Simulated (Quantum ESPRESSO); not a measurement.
# Bands of HfS₂ along high-symmetry lines

A single layer of HfS₂ with a hexagonal cell, 2.8 Å from its lowest to its highest nuclei, a = 3.640 Å in the plane. The bands below were taken from a PBEsol calculation with spin–orbit coupling by Quantum ESPRESSO (a plane-wave cutoff of 789 eV and 12 × 12 × 1 k-points). Zero is the top of the valence band.

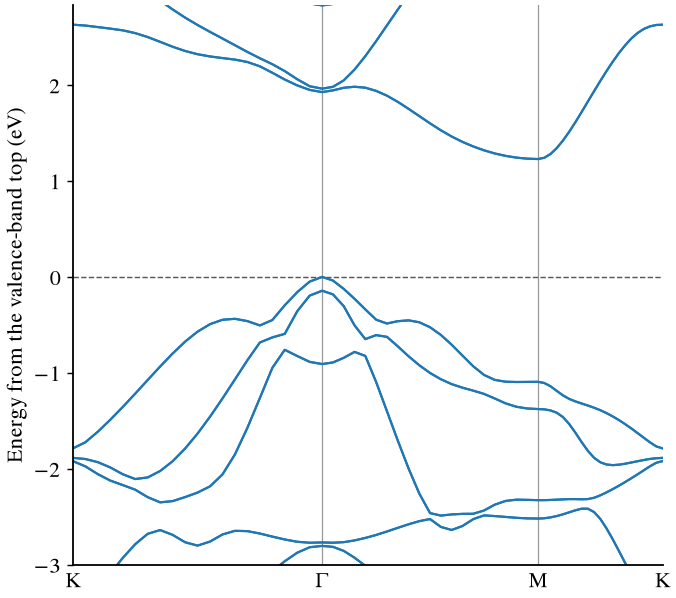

**Where on the path does the valence band peak?** At Γ.

**Where does the lowest empty state lie?** At M.

**Is the gap on this path direct, and how large is it?** Indirect, 1.23 eV; the smallest vertical gap is 1.93 eV.

PBEsol as a rule gives too small a gap, so the measured one is probably larger.

Wall times in the study that this comes from, which may hold more runs than are used here (Quantum ESPRESSO's pw.x, PBEsol, spin-orbit, HfS2, 3 atoms, cutoff 789.1 eV), all on 4 MPI ranks of Arm Neoverse V2, shared host:

| run | k-mesh | wall time |
| --- | --- | --- |
| SCF | 12×12×1 | 2.1 min |
| bands at fixed density | – | 3.9 min |

Each time is that of one step. Some steps read the files of earlier runs, which need not all be listed here.

[This study's Quantum ESPRESSO runs used version 7.5.]
